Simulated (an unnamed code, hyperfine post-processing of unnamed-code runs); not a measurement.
# Hyperfine shifts in Li2MnO3 from spin-polarised DFT, part 2 of 2

Aim: the shifts that the unpaired electrons of Mn give to the NMR lines of 7Li and 17O in Li2MnO3 at 340 K.

What was measured: Weiss constant -34 K, 6Li shift 734 ppm at 323 K, 6Li shift 755 ppm at 323 K and 6Li shift 1461 ppm at 323 K, in “Optimizing the Ueff value for DFT+U calculation of paramagnetic solid-state NMR shifts by double Fermi-contact-shift verification” (2019; arXiv:1907.10276), quoting earlier work.

DFT, PBEsol+U, plane-wave PAW, default files, collinear spin, scalar-relativistic.

So far. Step 3 (Spin flips): In mean-field theory Θ = ΔE (S + 1) / (6 S k_B): Θ = 80 K. Couplings between an ion and its own images are missing, but in this cell they lie beyond the nearest magnetic neighbours. The measured Θ = -34 K is used for the shifts.

## 5. Scaling to the paramagnet

The shift is δ = B · g μB (S + 1) / (3 k_B (T − Θ)) with g = 2; at 340 K and Θ = -34 K one tesla gives 2993 ppm. The anisotropy is a sum over point dipoles on the Mn ions, scaled alike; on atoms bound to Mn, spin in their own p shell adds an anisotropy that this leaves out.

```tsv
site	nucleus	δ_iso (ppm)	with Θ = 0	with the calculated Θ	reduced anisotropy (ppm)	asymmetry
Li(1)	7Li	781	859	1120	1280	0.21
Li(2)	7Li	824	906	1190	1390	0.62
Li(3)	7Li	1620	1780	2330	-1840	0.02
O(1)	17O	1380	1510	1980	-2300	0.43
O(2)	17O	898	988	1290	-2240	0.49
```

The reduced anisotropy is δ_zz − δ_iso, with zz the principal value farthest from δ_iso.

7Li MAS at 11.7 T (193.6 MHz), 40 kHz, 340 K; contact and dipolar shift alone, no orbital or quadrupolar part; the isotropic lines and the strongest sidebands, 30 of 43 lines. Lines of the NMR spectrum (strongest = 100):

```tsv
position (ppm)	label	intensity
-45.0	Li(1) -4	14
-2.4	Li(2) -4	17
161.5	Li(1) -3	55
204.2	Li(2) -3	23
368.1	Li(1) -2	100
377.4	Li(3) -6	12
410.8	Li(2) -2	28
574.7	Li(1) -1	62
617.3	Li(2) -1	26
781.3	Li(1) centre	39
790.6	Li(3) -4	11
823.9	Li(2) centre	24
987.9	Li(1) +1	24
1030.5	Li(2) +1	20
1194.5	Li(1) +2	36
1203.8	Li(3) -2	17
1237.1	Li(2) +2	10
1401.1	Li(1) +3	30
1410.3	Li(3) -1	14
1443.7	Li(2) +3	16
1607.7	Li(1) +4	34
1616.9	Li(3) centre	7.9
1650.3	Li(2) +4	16
1814.3	Li(1) +5	20
1823.5	Li(3) +1	14
1856.9	Li(2) +5	13
2030.1	Li(3) +2	24
2236.7	Li(3) +3	39
2443.3	Li(3) +4	31
2649.9	Li(3) +5	9.4
```

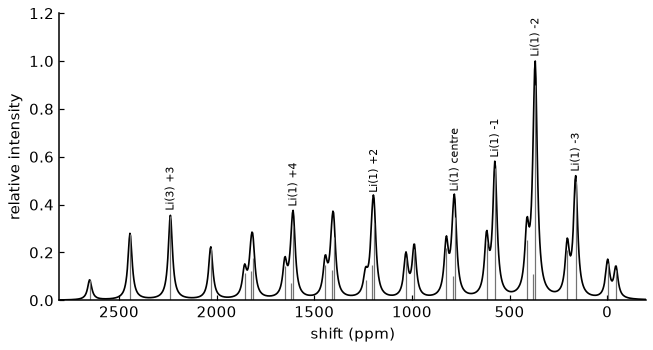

The NMR spectrum, broadened with Lorentzians of width 26 ppm; bars mark the lines.

17O MAS at 11.7 T (67.6 MHz), 40 kHz, 340 K; contact and dipolar shift alone, no orbital or quadrupolar part; lines under 1.5 % of the strongest are left out. NMR lines, with heights relative to the strongest:

```tsv
position (ppm)	label	intensity
-1584.1	O(1) -5	2.0
-1470.1	O(2) -4	3.6
-992.0	O(1) -4	8.0
-878.1	O(2) -3	10
-400.0	O(1) -3	22
-286.0	O(2) -2	22
192.1	O(1) -2	46
306.1	O(2) -1	19
784.2	O(1) -1	34
898.2	O(2) centre	28
1376.3	O(1) centre	54
1490.2	O(2) +1	49
1968.4	O(1) +1	100
2082.3	O(2) +2	21
2560.4	O(1) +2	45
2674.4	O(2) +3	5.7
3152.5	O(1) +3	11
3744.6	O(1) +4	2.4
```

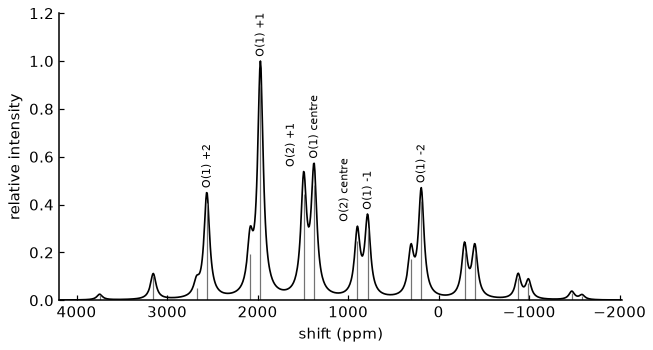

The NMR spectrum, broadened with Lorentzians of width 74 ppm; bars mark the lines.

## 6. A run that failed

One trial run was spoilt on purpose (a moment without spin polarisation).

input.yaml

```yaml
crystal:
  lattice:
    - [2.4583, -4.25325, 0.0]
    - [2.4583, 4.25325, 0.0]
    - [-1.6627116951, 0.0, 4.7278458846]
  atoms:
    - { symbol: Mn, position: [0.1670874961, 0.8329125039, 0.0], spin: 2.0 }
    - { symbol: Mn, position: [0.8329125039, 0.1670874961, 0.0], spin: 3.0 }
    - { symbol: O, position: [0.575352386, 0.9320316261, 0.2241777847] }
    - { symbol: O, position: [0.0679683739, 0.424647614, 0.7758222153] }
    - { symbol: O, position: [0.424647614, 0.0679683739, 0.7758222153] }
    - { symbol: O, position: [0.9320316261, 0.575352386, 0.2241777847] }
    - { symbol: O, position: [0.7800712073, 0.7800712073, 0.7725253311] }
    - { symbol: O, position: [0.2199287927, 0.2199287927, 0.2274746689] }
    - { symbol: Li, position: [0.6614475193, 0.3385524807, 0.5] }
    - { symbol: Li, position: [0.3385524807, 0.6614475193, 0.5] }
    - { symbol: Li, position: [0.0, 0.0, 0.5] }
    - { symbol: Li, position: [0.5, 0.5, 0.0] }
kpoints:
  mp_grid: { grid: [5, 5, 5] }
scf:
  lower_state_search: "off"
  occupations: { method: fermi_dirac, width: 0.02 }
  max_iter: 50
hamiltonian:
  xc: pbesol
  hubbard: [{ species: Mn, l: d, u_eff: 3.9 }]
output:
  efg:
    contact_densities: true
    quadrupole_moments_barn: { Mn: 0.33, O: -0.02558, Li: -0.0401 }
  forces: true
```

The run is started by

```bash
> dft run input.yaml --threads 4 --pin off --max-ram 8192MiB --backend cpu --events-out ev --progress --plain --runs-dir out
```

The program printed:

```text
Error: inconsistent input (magnetization.spin_polarized): false but per-atom `spin:`, `per_species`, `initial_magnetization`, `magnetic_field`, or `spin_locking` is set
```

It took 0.06 s on 4 threads of Intel Xeon at 2.80GHz (Skylake/Cascade Lake), shared host; peak memory 0.054 GiB.

The program refused it. It gives no fields.

## 7. Calculated and measured

```tsv
quantity	T (K)	measured	calculated
Weiss constant (K)	-	-34	80
6Li shift of Li(1) (ppm)	323	734	819
6Li shift of Li(2) (ppm)	323	755	863
6Li shift of Li(3) (ppm)	323	1461	1690
```

Shifts are scaled to the temperature of each measurement with the measured Θ. Measured shifts also hold the orbital part, which is left out here. Where the paper names no sites, lines are matched to sites by their order.

## 8. Outcome

```json
{
  "spin of Mn": "1.50",
  "Weiss constant, mean field (rough, not used)": "80 K",
  "7Li contact shift at 340 K, Θ = -34 K": "781, 824, 1620 ppm",
  "17O contact shift at 340 K, Θ = -34 K": "1380, 898 ppm"
}
```

What this shows: At 340 K the Mn moments shift 7Li on Li(1) by 781 ppm, 7Li on Li(2) by 824 ppm, 7Li on Li(3) by 1620 ppm, 17O on O(1) by 1380 ppm and 17O on O(2) by 898 ppm, scaled with the measured Θ. Verdict, on shifts over 150 ppm: 6Li is off by +12 % to +16 %. The calculated Θ has the wrong sign against the measured -34 K, so the measured value scales the shifts. Over the levels shown that keep the moment, the field at Li(1) runs from 0.222 T (r2SCAN +U Mn 2 eV) to 0.261 T (PBEsol +U Mn 3.9 eV). 1 further run of this session (trial settings, or flips that did not finish) is not shown. All this holds only well above the ordering temperature and the strongest exchange, neither of which is computed. The orbital (chemical) shift and the pseudocontact shift from g anisotropy are not included. For anions bound to the magnetic ion the point-dipole anisotropy lacks the spin in their own p orbitals, and their lines are broad and relax fast. On O(1) and O(2) total and valence fields differ by over a quarter of the total (by up to 1.5 times the total); that core part hangs on the functional and on the program's treatment of the cores, and where it exceeds the total neither size nor sign of the shift is settled. The dipole sum is for a spherical crystallite; bulk susceptibility, which broadens real lines, and quadrupolar couplings are left out.

[Logs are printed without paths, hosts, clocks, repeated set-up lines and the standing remarks that a program may print on its own settings, such as how far it seeks lower states.]

[Hosts, paths, dates, database ids (printed as entryN), source tags and the programs' standing remarks are cut or masked in the printed files.]
